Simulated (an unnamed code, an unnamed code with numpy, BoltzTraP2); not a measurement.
# How the level of theory moves the band edges of RbLuS2

Which level of theory is worth its cost for the band edges of RbLuS2?

Method: DFT PBEsol, scalar-relativistic, plane waves, PAW, in the first sound run; inputs show where later runs differ, in the unnamed code.

### 1. Set-up

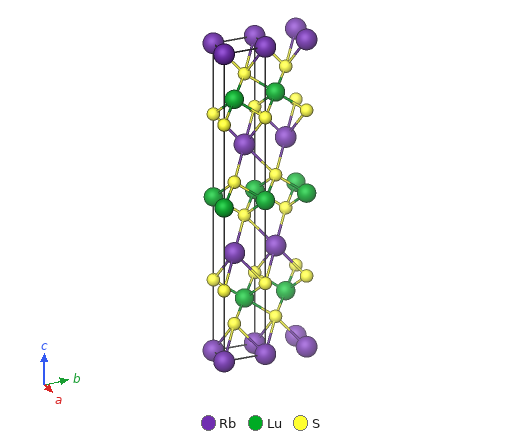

Start, viewed slightly off an axis; rubidium purple, lutetium green, sulfur yellow. 1×2×1 cells are drawn. This picture shows the conventional cell, with its axes. Bonds to atoms that aren't drawn are left out. Some periodic images of atoms are drawn too.

### 2. Run at the given cell

The cell keeps its given size, so that the results do not carry the functional's error in volume. The ions relax in it.

Contents of input.yaml:

```yaml
crystal:
  lattice:
    - [1.9955, 1.152102, 7.612667]
    - [-1.9955, 1.152102, 7.612667]
    - [0.0, -2.304205, 7.612667]
  atoms:
    - { symbol: Rb, position: [1.0, 0.0, 0.0] }
    - { symbol: Lu, position: [0.5, 0.5, 0.5] }
    - { symbol: S, position: [0.2303, 0.2303, 0.2303] }
    - { symbol: S, position: [0.7697, 0.7697, 0.7697] }
kpoints:
  mp_grid: { grid: [9, 9, 9] }
hamiltonian:
  xc: pbesol
scf:
  occupations: { method: gaussian, width: 0.02 }
output:
  forces: true
  stress: true
  eigenvalues: true
  populations: true
relax:
  adjacent_minimum: "off"
  f_tol: 0.001
  max_steps: 60
```

Command:

```console
dft run input.yaml --threads 2 --pin off --max-ram 5120MiB --backend cpu --events-out ev --progress --plain --runs-dir out
```

Numbers of over 12 decimals in the logs are rounded to 6 here.

Log:

```text
[...]
atoms:
    - { symbol: Rb, position: [1.0, -5.551115123125783e-17, 0.0] }
    - { symbol: Lu, position: [0.5, 0.5, 0.5] }
    - { symbol: S, position: [0.229271, 0.229271, 0.229271] }
    - { symbol: S, position: [0.770729, 0.770729, 0.770729] }
--- Löwdin populations: 4 sites ---
  site symbol       q [e]
     0     Rb      8.2466
     1     Lu     24.4170
     2      S      6.5935
     3      S      6.5935
  spilling = 0.003247 (of n_electrons = 46.000000)
[key lines of the parts left out:]
SCF converged after 4 iterations
Free energy (F): -19605.665707 eV
Fermi energy:    8.117467 eV
P = ⅓ Tr σ = -1.7171 GPa (-17.171 kbar)
```

Wall time 31 s (2 threads of Intel Xeon Platinum 8259CL at 2.50GHz (Skylake/Cascade Lake), shared host); peak memory 0.6 GiB.

Step by step:

| step | energy less that of the first step (eV) | largest force component (eV/Å) |
| --- | --- | --- |
| 1 | 0.0000 | 0.1990 |
| 2 | 0.0005 | 0.2096 |
| 3 | -0.0047 | 0.0014 |
| 4 | -0.0047 | 0.0014 |
| 5 | -0.0047 | 0.0000 |

Relaxation step 2 was tried and not accepted.

The run keeps the 12 symmetry operations that it works with, so distortions that break them were not tested.

The atoms that moved most (Å):

| atom | dx | dy | dz | length |
| --- | --- | --- | --- | --- |
| S4 | 0.000 | 0.000 | 0.023 | 0.023 |
| S3 | 0.000 | 0.000 | -0.023 | 0.023 |

The relaxed structure:

```xyz
4
Lattice="1.9955 1.1521 7.6127 -1.9955 1.1521 7.6127 0.0000 -2.3042 7.6127" Properties=species:S:1:pos:R:3 pbc="T T T"
Rb    1.9955    1.1521    7.6127
Lu    0.0000    0.0000   11.4190
S     0.0000    0.0000    5.2361
S     0.0000    0.0000   17.6019
```

Numbers from this step:

* free energy: -19605.6657 eV
* pressure: -1.717 GPa
* energy per atom: -4901.4164 eV
* volume per atom: 26.25 Å³
* VBM k: 0, 0, 0
* CBM k: 0.1111, -0.4444, -0.4444
* gap on the ground-state mesh: 2.228 eV
* direct gap on the ground-state mesh: 2.960 eV

First to last step the energy falls by 0.005 eV; the largest move, 0.023 Å, is that of S4 and 1 other atom alike.

### 3. Effective masses

Central differences along 13 directions give the curvature at each extremum. Two step lengths are used, which the caption names.

Contents of input.yaml:

```yaml
crystal:
  lattice:
    - [1.9954998884, 1.1521022311, 7.6126670252]
    - [-1.9954998884, 1.1521022311, 7.6126670252]
    - [0.0, -2.3042049622, 7.6126669496]
  atoms:
    - { symbol: Rb, position: [1.0, 0.0, 0.0] }
    - { symbol: Lu, position: [0.5, 0.5, 0.5] }
    - { symbol: S, position: [0.2292711957, 0.2292711957, 0.2292711957] }
    - { symbol: S, position: [0.7707288043, 0.7707288043, 0.7707288043] }
kpoints:
  mp_grid: { grid: [9, 9, 9] }
hamiltonian:
  xc: pbesol
scf:
  occupations: { method: gaussian, width: 0.01 }
  n_extra_bands: 10
output:
  eigenvalues: true
  eigenstates:
    kpoints:
      - [0.0, -0.5, -0.5]
      - [0.002540749, -0.502540749, -0.5]
      - [0.001466902, -0.498533098, -0.502933805]
      - [0.009692749, -0.490307251, -0.490307251]
      - [0.002833838, -0.500759325, -0.502074513]
      - [0.000759325, -0.502833838, -0.497925487]
      - [0.008650389, -0.494942773, -0.493146192]
      - [-0.005057227, -0.508650389, -0.506853808]
      [... 151 more points cut here ...]
checkpoint:
  read: start.run
  write: ck
  compress: false
  write_wavefunctions: false
  write_every: 100000
```

Log:

```text
Warning: checkpoint.read: basis.xc_grid differs: saved 2, current 1 (points along each axis for each point of the dense box; where the key is left out runs that use forces, runs that use the stress, dielectric runs by a finite field, finite-displacement phonons, runs of phonons.displacement_patterns under a GGA or a meta-GGA, phonons by method: dfpt, dielectric runs by the response, runs on support functions, runs on [...]
[...]
--- Band table (eV; the first three rows and the last of 85) ---
  k-point 0: bands = [... 19 lower, 5.2423, 6.7455, 7.0035, 7.0035, 10.0419, 10.5916, 10.6515, 10.6515, ... 6 higher]
  k-point 1: bands = [... 19 lower, 5.2893, 6.4124, 6.7610, 6.8375, 10.3591, 10.4693, 10.9281, 11.1080, ... 6 higher]
  k-point 2: bands = [... 19 lower, 5.3989, 5.4793, 6.4968, 6.6687, 10.1256, 10.9958, 11.5268, 11.7983, ... 6 higher]
  k-point 84: bands = [... 19 lower, 5.3175, 6.2814, 6.4794, 6.7776, 10.3153, 10.9632, 10.9859, 11.3798, ... 6 higher]
[key lines of the parts left out:]
SCF converged after 2 iterations
Free energy (F): -19605.665760 eV
Fermi energy:    8.117544 eV
```

Wall time 16 s (2 threads); peak memory 0.58 GiB; 31 s of CPU time.

Numbers from this step:

| Quantity | Value |
| --- | --- |
| free energy | -19605.6658 eV |
| gap | 2.197 eV |
| least direct gap at the extrema | 2.989 eV |

Principal masses from central differences at 0.008 and 0.03 1/Å; none where several bands meet, where no mass tensor could be fitted or where the gap at the point is too small for a parabola. Band extrema:

| band | point | k1 | k2 | k3 | valleys in the zone | degeneracy | E - E_VBM (eV) | direct gap there (eV) | m1 (m_e) | m2 (m_e) | m3 (m_e) | DOS mass of one valley (m_e) | conductivity mass (m_e) | non-parabolicity (1/eV) |
| --- | --- | --- | --- | --- | --- | --- | --- | --- | --- | --- | --- | --- | --- | --- |
| conduction | F | 0 | -0.5 | -0.5 | 3 | 1 | 2.197 | 2.989 | 0.294 | 0.496 | 1.73 | 0.632 | 0.5 | - |
| conduction | Γ | 0 | 0 | 0 | 1 | 1 | 3.038 | 3.038 | 0.27 | 0.388 | 0.388 | 0.344 | 0.338 | - |
| valence | Γ | 0 | 0 | 0 | 1 | 2 | 0 | 3.038 | - | - | - | - | - | - |

The refined gap is 2.197 eV, 31 meV under the value on the ground-state mesh, which misses an extremum. Spin–orbit coupling is left out, and with these heavy atoms it can move the edges and change the masses.

### 4. Ground state, r2SCAN

The same cell under r2SCAN, with the cutoff that its files recommend.

This step: DFT r2SCAN, scalar-relativistic, plane waves, PAW (unnamed code).

input.yaml, the sections that differ from step 3:

```yaml
hamiltonian:
  xc: r2scan
scf:
  occupations: { method: gaussian, width: 0.01 }
output:
  forces: true
  stress: true
  eigenvalues: true
  populations: true
  write_density: true
  write_potential: true
  elf: true
  volumetric_format: npy
# crystal, kpoints: as in step 3
# checkpoint: removed
```

Log:

```text
[...]
Crystal: 4 atoms, lattice volume = 105.010 Å³
Basis set: ecut = 500 eV, 2679 PW (Γ), FFT grids on a1−a2, a2, −a2+a3, exchange–correlation on 120×240×120 points (64 copies of the dense FFT grid, shifted against one another)
Bands: 28, of which v1, the nominal top of the filled ones, is band 23 counted from 1 (22 counted from 0)
Symmetry: 12 space group operations
[...]
k-point 2: bands = [... 19 lower, 5.2144, 5.3616, 6.3349, 6.5158, 10.5034, 11.4664, 11.9111, 12.1956, ... 1 higher]
  k-point 84: bands = [... 19 lower, 5.1376, 6.1740, 6.3350, 6.6156, 10.6891, 11.3303, 11.4171, 11.7847, ... 1 higher]
--- Löwdin populations: 4 sites ---
  site symbol       q [e]
     0     Rb      8.2317
     1     Lu     24.3118
     2      S      6.6589
     3      S      6.6589
  spilling = 0.003015 (of n_electrons = 46.000000)
[key lines of the parts left out:]
SCF converged after 7 iterations
Free energy (F): -19841.767421 eV
Fermi energy:    8.202912 eV
P = ⅓ Tr σ = -0.0809 GPa (-0.809 kbar)
```

It took 20 s on 2 threads; peak memory 0.86 GiB.

This step gave:

```yaml
free_energy: -19841.7674 eV
pressure: -0.08092 GPa
energy_per_atom: -4960.4419 eV
gap_on_the_ground_state_mesh: 2.740 eV
direct_gap_on_the_ground_state_mesh: 3.474 eV
```

At this level the gap is 2.74 eV on the k-mesh of the self-consistent run, which can miss the band edges.

### 5. Curvature at the band edges, r2SCAN

Contents of input.yaml:

```yaml
crystal:
  lattice:
    - [1.9954998884, 1.1521022312, 7.6126670252]
    - [-1.9954998884, 1.1521022312, 7.6126670252]
    - [0.0, -2.3042049621, 7.6126669496]
  atoms:
    - { symbol: Rb, position: [1.0, 0.0, 0.0] }
    - { symbol: Lu, position: [0.5, 0.5, 0.5] }
    - { symbol: S, position: [0.2292711957, 0.2292711957, 0.2292711957] }
    - { symbol: S, position: [0.7707288043, 0.7707288043, 0.7707288043] }
kpoints:
  mp_grid: { grid: [9, 9, 9] }
hamiltonian:
  xc: r2scan
scf:
  occupations: { method: gaussian, width: 0.01 }
  n_extra_bands: 10
output:
  eigenvalues: true
  eigenstates:
    kpoints:
      - [0.0, -0.5, -0.5]
      - [0.002540749, -0.502540749, -0.5]
      - [0.001466902, -0.498533098, -0.502933805]
      - [0.009692749, -0.490307251, -0.490307251]
      - [0.002833838, -0.500759325, -0.502074513]
      - [0.000759325, -0.502833838, -0.497925487]
      - [0.008650389, -0.494942773, -0.493146192]
      - [-0.005057227, -0.508650389, -0.506853808]
      [... 98 more points cut here ...]
checkpoint:
  read: start.run
  write: ck
  compress: false
  write_wavefunctions: false
  write_every: 100000
```

Log:

```text
Warning: checkpoint.read: basis.fft_grid_basis: the saved state records [[1, -1, 0], [0, 1, 0], [0, -1, 1]]; without it this run's FFT boxes would lie on [[1, 0, -1], [0, 1, -1], [0, 0, 1]]; this run lays them on the saved basis, on which the saved density and orbitals are stored
[...]
Crystal: 4 atoms, lattice volume = 105.010 Å³
[...]
--- Band table (eV; the first three rows and the last of 85) ---
  k-point 0: bands = [... 19 lower, 5.0650, 6.5902, 6.8329, 6.8329, 10.5426, 11.0137, 11.0137, 11.1048, ... 6 higher]
  k-point 1: bands = [... 19 lower, 5.1097, 6.2833, 6.6058, 6.6726, 10.7853, 10.8978, 11.2935, 11.5770, ... 6 higher]
  k-point 2: bands = [... 19 lower, 5.2144, 5.3616, 6.3349, 6.5158, 10.5035, 11.4664, 11.9111, 12.1957, ... 6 higher]
  k-point 84: bands = [... 19 lower, 5.1377, 6.1739, 6.3350, 6.6156, 10.6891, 11.3303, 11.4171, 11.7847, ... 6 higher]
[key lines of the parts left out:]
SCF converged after 2 iterations
Free energy (F): -19841.767421 eV
Fermi energy:    8.202922 eV
```

It took 22 s on 2 threads; peak memory 0.8 GiB; 43 s of CPU time.

Numbers from this step:

```
gap                             : 2.708 eV
least direct gap at the extrema : 3.502 eV
```

Principal masses from central differences at 0.008 and 0.03 1/Å; none where several bands meet, where no mass tensor could be fitted or where the gap at the point is too small for a parabola. Band extrema:

| band | point | k1 | k2 | k3 | valleys in the zone | degeneracy | E - E_VBM (eV) | direct gap there (eV) | m1 (m_e) | m2 (m_e) | m3 (m_e) | DOS mass of one valley (m_e) | conductivity mass (m_e) | non-parabolicity (1/eV) |
| --- | --- | --- | --- | --- | --- | --- | --- | --- | --- | --- | --- | --- | --- | --- |
| conduction | F | 0 | -0.5 | -0.5 | 3 | 1 | 2.708 | 3.502 | 0.306 | 0.493 | 1.63 | 0.627 | 0.508 | - |
| valence | Γ | 0 | 0 | 0 | 1 | 2 | 0 | 3.71 | - | - | - | - | - | - |

The gap goes from 2.20 eV at the first level to 2.71 eV.

### 6. The levels side by side

This step: a comparison of the levels above (unnamed code with numpy post-processing).

Conductivity masses. Electrons: from the curvature at the edge. Holes: thermal values at 300 K, over all valleys and branches. CPU times add up the ground-state, band and mass runs of each level on shared hosts; where the first level's ground state is a relaxation, they do not compare like with like.

| level | gap (eV) | VBM | CBM | electron conductivity mass (mₑ) | hole conductivity mass (mₑ) | CPU (s) |
| --- | --- | --- | --- | --- | --- | --- |
| PBEsol, PAW | 2.197 | Γ | F | 0.5 | 0.798 | 161 |
| r2SCAN, PAW | 2.708 | Γ | F | 0.508 | 0.846 | 217 |

### 7. Results

| Property | Result |
| --- | --- |
| PBEsol, PAW | gap 2.20 eV, Γ to F, electron conductivity mass 0.5 mₑ |
| r2SCAN, PAW | gap 2.71 eV, Γ to F, electron conductivity mass 0.508 mₑ |

What this shows: The electron mass moves less than the gap (0.5 to 0.51 mₑ), so the choice among these levels matters little for it. Every level here is semilocal, and such functionals tend to give gaps that are too small, so their spread is no measure of the error. All levels share one cell, so the differences come from the level of theory, with the cutoffs and files that go with it.

[Launcher and loader lines and one remark on files are left out of these logs.]

[Logs are printed without paths, hosts, clocks, repeated set-up lines and the standing remarks that a program may print on its own settings, such as how far it seeks lower states.]

[Hosts, paths, dates, database ids (printed as entryN), source tags and the programs' standing remarks are cut or masked in the printed files.]
